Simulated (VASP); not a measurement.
# Neighbours in BaSn₂, shell by shell

BaSn₂, trigonal, space group P3̄m1 (No. 164), with a = 4.687 Å and c = 5.460 Å. This is the relaxed structure, by PBEsol in VASP.

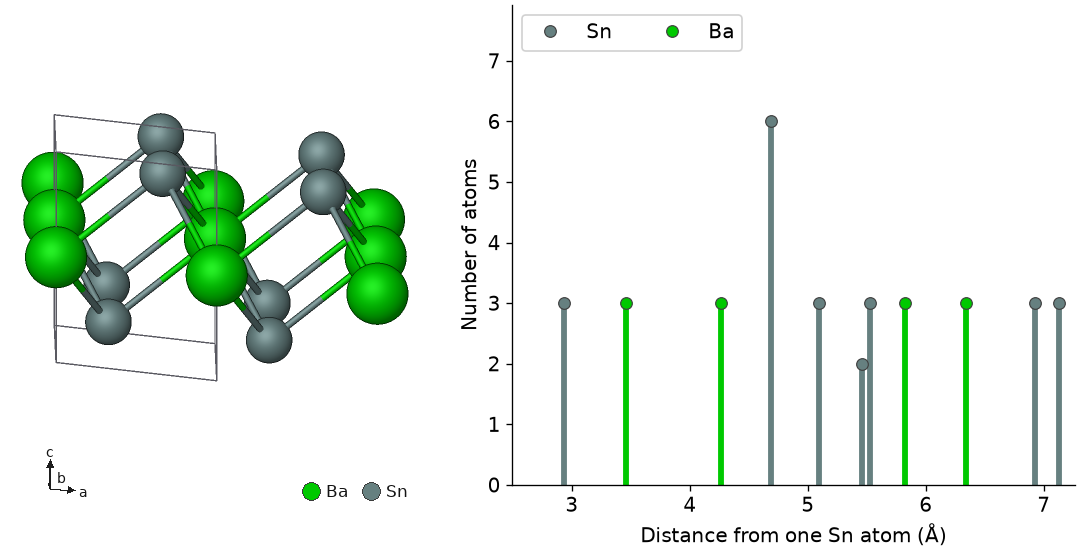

Counting outward from one Sn, the atoms come in shells: 3 Sn at 2.94 Å, 3 Ba at 3.46 Å, 3 Ba at 4.27 Å and 6 Sn at 4.69 Å. A pair distribution function has its peaks at these distances, each broadened by the atoms' motion. The nearest atoms are Sn themselves.

| distance (Å) | element | atoms |
| --- | --- | --- |
| 2.936 | Sn | 3 |
| 3.463 | Ba | 3 |
| 4.267 | Ba | 3 |
| 4.687 | Sn | 6 |
| 5.099 | Sn | 3 |
| 5.460 | Sn | 2 |
| 5.530 | Sn | 3 |
| 5.827 | Ba | 3 |
| 6.338 | Ba | 3 |
| 6.926 | Sn | 3 |
| 7.132 | Sn | 3 |

The run (VASP, cell relaxation, PBEsol, BaSn2, 3 atoms, k-mesh 10×10×6, cutoff 450 eV) took 5.4 min on 2 MPI ranks of AMD EPYC 9R14 (Zen 4), shared host.
